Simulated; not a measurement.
# Al2O3 (Cmcm): relaxation of cell and ions from a Python script

What cell does Al2O3 (Cmcm) relax to? Aim: a relaxation of cell and ions, for Al2O3 (Cmcm), run from a script.

Program: the Python package of the program. Level of theory: DFT PBEsol, plane waves, PAW. These are calculated values, not measurements.

### 1 Starting point

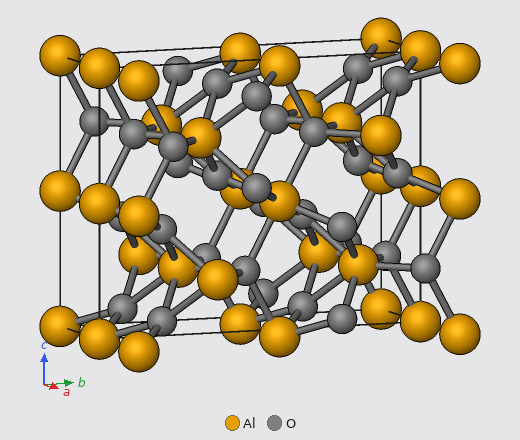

The structure that the script starts from, seen slightly off an axis (aluminium amber, oxygen grey). 2×1×1 cells are drawn. The cell is the conventional one. Atoms on cell faces are repeated.

The script holds or builds the structure itself.

### 2 Script

run_vcrelax.py

```python
"""Variable-cell relaxation of Al2O3."""

from collections import defaultdict

import dft as az
from ase import Atoms
from ase.neighborlist import neighbor_list
import matplotlib.pyplot as plt
import numpy as np
from pymatgen.core import Lattice, Structure
from pymatgen.io.ase import AseAtomsAdaptor

def edges_and_angles(cell):
    cell = np.asarray(cell)
    a, b, c = np.linalg.norm(cell, axis=1)
    cosines = cell[1] @ cell[2] / (b * c), cell[0] @ cell[2] / (a * c), cell[0] @ cell[1] / (a * b)
    return (a, b, c, *np.degrees(np.arccos(cosines)))


def main() -> None:
    pmg_structure = Structure(
        Lattice([(1.33696, -4.47706, 0.0), (1.33696, 4.47706, 0.0), (0.0, 0.0, 7.04503)]),
        ["Al", "Al", "Al", "Al", "O", "O", "O", "O", "O", "O"],
        [
            (0.0, 0.0, 0.5),
            (0.24602, 0.75398, 0.75),
            (0.75398, 0.24602, 0.25),
            (0.0, 0.0, 0.0),
            (0.6332, 0.3668, 0.91994),
            (0.89266, 0.10734, 0.75),
            (0.3668, 0.6332, 0.08006),
            (0.3668, 0.6332, 0.41994),
            (0.10734, 0.89266, 0.25),
            (0.6332, 0.3668, 0.58006),
        ],
    )
    system = az.Crystal.from_ase(AseAtomsAdaptor.get_atoms(pmg_structure))

    # a pressure is positive in compression
    job = system.calculation()
    job = job.functional(az.Functional.PBESOL)
    job = job.kpoints(8, 8, 4).occupations("fixed")
    job = job.relax(force_tolerance=0.05, pressure=20)
    job = job.density_of_states(energy_step=0.05, projected=True)
    steps = []


    def follow(event):
        if event["event"] != "relax_step":
            return
        row = event["data"]
        steps.append(row)
        print(f"step {row['step']:3d}  E = {row['lagrangian_ev']:.5f} eV  largest force component = {row['allowed_force_max_ev_ang']:.4f} eV/A  P = {row['pressure_gpa']:.3f} GPa")


    res = job.session().plan(threads=1).execute(on_event=follow)
    rep = res.report

    first, last = steps[0], steps[-1]
    symbols = [site.symbol for site in res.lattice.sites]
    print(f"energy gained {first['lagrangian_ev'] - last['lagrangian_ev']:.4f} eV in {len(steps) - 1} steps")
    for label, vectors in (("before", first["cell_ang"]), ("after", res.lattice.cell_ang)):
        print(label, "a b c (A) {:.4f} {:.4f} {:.4f}  angles {:.2f} {:.2f} {:.2f}".format(*edges_and_angles(vectors)), f" V = {abs(np.linalg.det(vectors)):.3f} A^3")
    print("final stress xx yy zz (GPa, compression positive):", np.round(np.diag(rep["stress_gpa"]), 3) + 0.0)

    print("relaxed fractional positions")
    for site in res.lattice.sites:
        print(f"  {site.symbol:2s}", " ".join(f"{v % 1:8.5f}" for v in np.round(site.position_frac, 5)))

    fig, (top, bottom) = plt.subplots(2, 1, sharex=True, figsize=(4.5, 4))
    top.plot([s["lagrangian_ev"] - last["lagrangian_ev"] for s in steps], "o-")
    top.set_ylabel("E - E(final) (eV)")
    bottom.semilogy([max(s["allowed_force_max_ev_ang"], 1e-6) for s in steps], "s-")
    bottom.set(xlabel="step", ylabel="largest force (eV/A)")
    fig.tight_layout()
    fig.savefig("relax.png", dpi=100)

    print("atom   start x y z (A)              end x y z (A)")
    for symbol, a, b in zip(symbols, first["positions_ang"], last["positions_ang"]):
        print(f"{symbol:3s}", " ".join(f"{v:8.4f}" for v in a), "  ", " ".join(f"{v:8.4f}" for v in b))

    final = Atoms(symbols, positions=last["positions_ang"], cell=res.lattice.cell_ang, pbc=True)
    i, j, d = neighbor_list("ijd", final, 4.5)
    print("neighbours within 1.2 times the shortest distance of each atom (A)")
    for atom in range(len(final)):
        near = [m for m in np.argsort(d) if i[m] == atom]
        shell = [m for m in near if d[m] < 1.2 * d[near[0]]]
        print(f"{symbols[atom]}{atom} ({len(shell)}):", ", ".join(f"{symbols[j[m]]} {d[m]:.3f}" for m in shell))

    print("%-22s %14.5f eV" % ("F = E - TS", rep["free_energy_ev"]))
    print("%-22s %14.5f eV" % ("E", rep["internal_energy_ev"]))
    print("%-22s %14.5f eV" % ("Harris-Foulkes", rep["harris_foulkes_ev"]))
    print("%-22s %14.5f eV" % ("Fermi level", rep["fermi_energy_ev"]))

    print(len(rep["kpoints_frac"]), "irreducible k-points (fractions, weight)")
    for k, weight in list(zip(rep["kpoints_frac"], rep["kweights"]))[:8]:
        print("  {:8.4f} {:8.4f} {:8.4f}".format(*k), f"{weight:10.6f}")

    dos = res.density_of_states()
    energy = np.asarray(dos.energies_ev) - dos.fermi_ev
    projected = res.projected_density_of_states()
    by_shell = defaultdict(float)
    for site in projected.sites:
        for shell in site.shells:
            for part in shell.curves:
                by_shell[f"{site.species} {'spdf'[shell.l]}"] += np.sum(part.g_bin_mean_per_ev, axis=0)
    print("E - E_F  " + " ".join(f"{name:>7s}" for name in by_shell))
    for e in np.arange(-6, 6 + 0.1, 1.0):
        print(f"{e:7.1f}  " + " ".join(f"{np.interp(e, energy, curve):7.3f}" for curve in by_shell.values()))


if __name__ == "__main__":
    main()
```

### 3 The calls as engine input

The engine receives this input:

```yaml
crystal:
  lattice:
    - [1.33696, -4.47706, 0.0]
    - [1.33696, 4.47706, 0.0]
    - [0.0, 0.0, 7.04503]
  atoms:
    - { symbol: Al, position: [0.0, 0.0, 0.5] }
    - { symbol: Al, position: [0.24602000000000002, 0.75398, 0.75] }
    - { symbol: Al, position: [0.75398, 0.24602000000000002, 0.25] }
    - { symbol: Al, position: [0.0, 0.0, 0.0] }
    - { symbol: O, position: [0.6332, 0.3668, 0.91994] }
    - { symbol: O, position: [0.89266, 0.10734, 0.75] }
    - { symbol: O, position: [0.3668, 0.6332, 0.08006] }
    - { symbol: O, position: [0.3668, 0.6332, 0.41994] }
    - { symbol: O, position: [0.10734, 0.89266, 0.25] }
    - { symbol: O, position: [0.6332, 0.3668, 0.58006] }
kpoints:
  mp_grid:
    grid: [8, 8, 4]
hamiltonian:
  xc: pbesol
scf:
  occupations:
    method: fixed
relax:
  f_tol: 0.05
  cell:
    p_target: 20.0
output:
  dos:
    de: 0.05
    projected: true
```

### 4 The run

The run is started by

```console
$ python run_vcrelax.py
```

Output:

```text
DeckWarning: basis.ecutwfc = 420 eV, auto-derived from the records' recommended cutoffs: set by Al (normal level)
step   1  E = -5476.15672 eV  largest force component = 0.2719 eV/A  P = -5.214 GPa
step   2  E = -5476.15833 eV  largest force component = 0.3413 eV/A  P = 8.134 GPa
step   3  E = -5475.80352 eV  largest force component = 0.1841 eV/A  P = 23.808 GPa
step   4  E = -5475.90856 eV  largest force component = 0.0778 eV/A  P = 20.266 GPa
step   5  E = -5475.90752 eV  largest force component = 0.0101 eV/A  P = 19.993 GPa
step   6  E = -5475.90788 eV  largest force component = 0.0039 eV/A  P = 19.999 GPa
step   7  E = -5475.87851 eV  largest force component = 0.0050 eV/A  P = 19.199 GPa
step   8  E = -5475.85569 eV  largest force component = 0.0017 eV/A  P = 20.006 GPa
step   9  E = -5475.85440 eV  largest force component = 0.0018 eV/A  P = 19.984 GPa
energy gained -0.3023 eV in 8 steps
before a b c (A) 4.6724 4.6724 7.0450  angles 90.00 90.00 146.75  V = 84.338 A^3
after a b c (A) 4.5286 4.5286 6.6708  angles 90.00 90.00 146.40  V = 75.708 A^3
final stress xx yy zz (GPa, compression positive): [19.972 19.982 19.999]
relaxed fractional positions
  Al  0.00000  0.00000  0.50000
  Al  0.24970  0.75030  0.75000
  Al  0.75030  0.24970  0.25000
  Al  0.00000  0.00000  0.00000
  O   0.63895  0.36105  0.92567
  O   0.90038  0.09962  0.75000
  O   0.36105  0.63895  0.07433
  O   0.36105  0.63895  0.42567
  O   0.09962  0.90038  0.25000
  O   0.63895  0.36105  0.57433
atom   start x y z (A)              end x y z (A)
Al    0.0000   0.0000   3.5225      0.0000   0.0000   3.3354
Al    1.3370   2.2742   5.2838      1.3089   2.1703   5.0031
Al    1.3370  -2.2742   1.7613      1.3089  -2.1703   1.6677
Al    0.0000   0.0000   0.0000     -0.0000   0.0000  -0.0000
O     1.3370  -1.1927   6.4810      1.3089  -1.2048   6.1749
O     1.3370  -3.5159   5.2838      1.3089  -3.4716   5.0031
O     1.3370   1.1927   0.5640      1.3089   1.2048   0.4958
O     1.3370   1.1927   2.9585      1.3089   1.2048   2.8395
O     1.3370   3.5159   1.7613      1.3089   3.4716   1.6677
O     1.3370  -1.1927   4.0865      1.3089  -1.2048   3.8312
neighbours within 1.2 times the shortest distance of each atom (A)
Al0 (6): O 1.847, O 1.847, O 1.847, O 1.847, O 1.878, O 1.878
Al1 (6): O 1.849, O 1.849, O 2.002, O 2.002, O 2.002, O 2.002
Al2 (6): O 1.849, O 1.849, O 2.002, O 2.002, O 2.002, O 2.002
Al3 (6): O 1.847, O 1.847, O 1.847, O 1.847, O 1.878, O 1.878
O4 (4): Al 1.847, Al 1.847, Al 2.002, Al 2.002
O5 (4): Al 1.849, Al 1.849, Al 1.878, Al 1.878
O6 (4): Al 1.847, Al 1.847, Al 2.002, Al 2.002
O7 (4): Al 1.847, Al 1.847, Al 2.002, Al 2.002
O8 (4): Al 1.849, Al 1.849, Al 1.878, Al 1.878
O9 (4): Al 1.847, Al 1.847, Al 2.002, Al 2.002
F = E - TS                -5475.85440 eV
E                         -5475.85440 eV
Harris-Foulkes            -5475.85440 eV
Fermi level                  10.54197 eV
63 irreducible k-points (fractions, weight)
    0.0000   0.0000   0.0000   0.003906
    0.0000   0.0000   0.2500   0.007812
    0.0000   0.0000  -0.5000   0.003906
    0.0000   0.1250   0.0000   0.015625
    0.0000   0.1250   0.2500   0.031250
    0.0000   0.1250  -0.5000   0.015625
    0.0000   0.2500   0.0000   0.015625
    0.0000   0.2500   0.2500   0.031250
E - E_F     Al s    Al p     O s     O p
   -6.0    0.178   0.680   0.240   3.692
   -5.0    0.107   0.410   0.168   2.770
   -4.0    0.077   0.419   0.115   3.651
   -3.0    0.067   0.342   0.069   6.015
   -2.0    0.023   0.134   0.055   6.273
   -1.0    0.016   0.090   0.047   6.166
    0.0    0.000   0.000   0.000   0.019
    1.0    0.000   0.000   0.000   0.000
    2.0    0.000   0.000   0.000   0.000
    3.0    0.000   0.000   0.000   0.000
    4.0    0.000   0.000   0.000   0.000
    5.0    0.000   0.000   0.000   0.000
    6.0    0.049   0.016   0.052   0.011
```

(Warnings from the package without file and line.)

Wall time 77 s (1 thread of Arm Neoverse V1, shared host); peak memory 0.58 GiB.

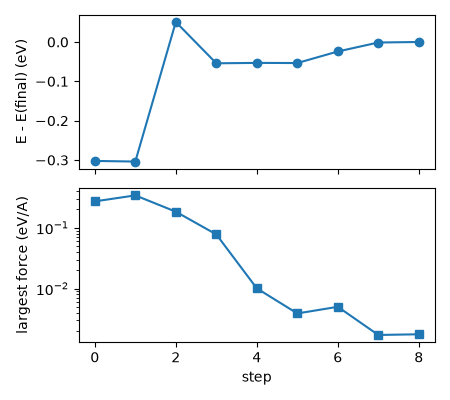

The script's own figure, relax.png.

### 5 The run's own record

From the engine's report, whether the script printed it or not:

| item | value |
| --- | --- |
| SCF cycles in all | 47 |
| k-points solved | 63 |
| plane waves | 1501 |
| bands | 34 |
| valence electrons | 48 |
| free energy (eV) | -5475.85440 |
| Fermi level (eV) | 10.542 |
| lowest empty less highest filled level on the mesh, by band count (eV) | 5.344 |
| pressure (GPa; positive when compressed) | 19.98 |

### 6 Path of the relaxation

Step by step:

| step | E - E(step 1) (eV/cell) | largest force component (eV/Å) | pressure (GPa) | volume (Å³) |
| --- | --- | --- | --- | --- |
| 1 | 0.0000 | 0.2719 | -5.21 | 84.34 |
| 2 | -0.0016 | 0.3413 | 8.13 | 79.47 |
| 3 | 0.3532 | 0.1841 | 23.81 | 75.13 |
| 4 | 0.2482 | 0.0778 | 20.27 | 75.92 |
| 5 | 0.2492 | 0.0101 | 19.99 | 75.90 |
| 6 | 0.2488 | 0.0039 | 20.00 | 75.91 |
| 7 | 0.2782 | 0.0050 | 19.20 | 75.91 |
| 8 | 0.3010 | 0.0017 | 20.01 | 75.71 |
| 9 | 0.3023 | 0.0018 | 19.98 | 75.71 |

Step 1 is the start. Steps 7, 9 each repeat the geometry before them on a plane-wave basis chosen anew, so the energy can jump there without any move.

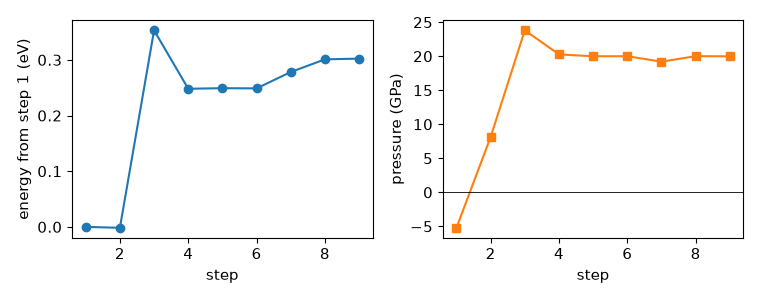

Energy and pressure along the relaxation.

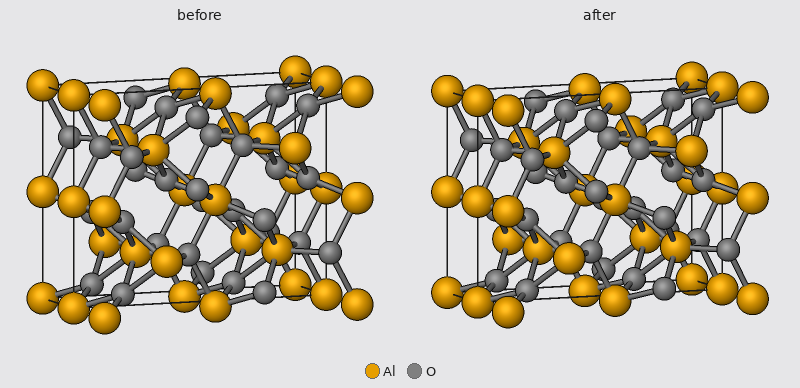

Before and after, at one scale.

Lengths and angles in the start's conventional setting:

«Before» is this run's own start.

|  | before | after | change |
| --- | --- | --- | --- |
| a (Å) | 2.674 | 2.618 | -2.1 % |
| b (Å) | 8.954 | 8.671 | -3.2 % |
| c (Å) | 7.045 | 6.671 | -5.3 % |
| volume (Å³/atom) | 8.43 | 7.57 | -10.2 % |
| shortest distance (Å) | 1.874 | 1.847 | -1.4 % |
| space group (0.01 Å) | Cmcm | Cmcm | same |

Forces and stress were held to the start's 8 operations: a distortion of lower symmetry was not tested.

Under a set pressure the enthalpy E + pV is minimised, so E itself may rise.

### 7 The density of states that the run wrote

From dos.tsv among the run's results, states per cell in windows of 2 eV from the Fermi level (on a coarse mesh the curve is spiky, and it ends where the bands solved end):

| from | to | states |
| --- | --- | --- |
| -10 | -8 | 0.61 |
| -8 | -6 | 8.22 |
| -6 | -4 | 7.45 |
| -4 | -2 | 12.63 |
| -2 | 0 | 7.08 |
| 0 | 2 | 0.00 |
| 2 | 4 | 0.00 |
| 4 | 6 | 0.03 |
| 6 | 8 | 3.33 |

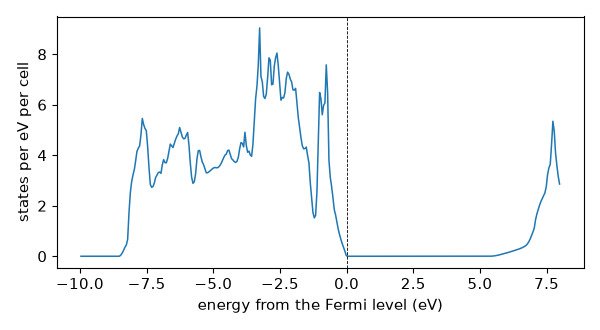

Density of states.

### 8 Outcome

```
                    quantity                                                                      value
                 free energy                                          -5475.8544 eV (-547.5854 eV/atom)
     moves of the relaxation                                                                          6
last largest force component                                                                0.0018 eV/Å
   relaxed conventional cell  a = 2.618 Å, b = 8.671 Å, c = 6.671 Å, α = 90.00°, β = 90.00°, γ = 90.00°
      space group at the end                                                                       Cmcm
```

What this shows: The volume shrank by 10.2 % over 6 moves under the 20 GPa asked, and the space group stayed Cmcm. What to keep in mind:
- Part of the cell is held or a pressure is applied, so the end point needn't be the zero-pressure lattice.
- At a fixed pressure a relaxation lowers the enthalpy F + PV, while F alone can rise.
- Under fixed occupations the level called the Fermi level is the highest filled one on the SCF mesh; off the mesh a filled band can lie a little above it.
- Only differences from the Fermi energy are physical; the zero of the scale is a convention.
- Projections exist only for the shells that the potentials hold, some of them semicore, and samples at single energies can miss narrow peaks.
- Energies along a relaxation are free energies. Rows at an unchanged volume are solved on a plane-wave basis chosen afresh for that cell, so the energy jumps there and such rows are no steps of the walk.
- Edges and angles that the script prints are those of the cell as typed, here a primitive one.
- Symmetry holds the cell in this phase, whether or not it is the stable one at this pressure.
- The crystal has a gap of about 5.34 eV on the mesh; bins of finite width blur the band edges.
- The structure comes from a database of computed cells and needn't be a stable or known phase.
- The density of states is complete only as far up as bands were computed.
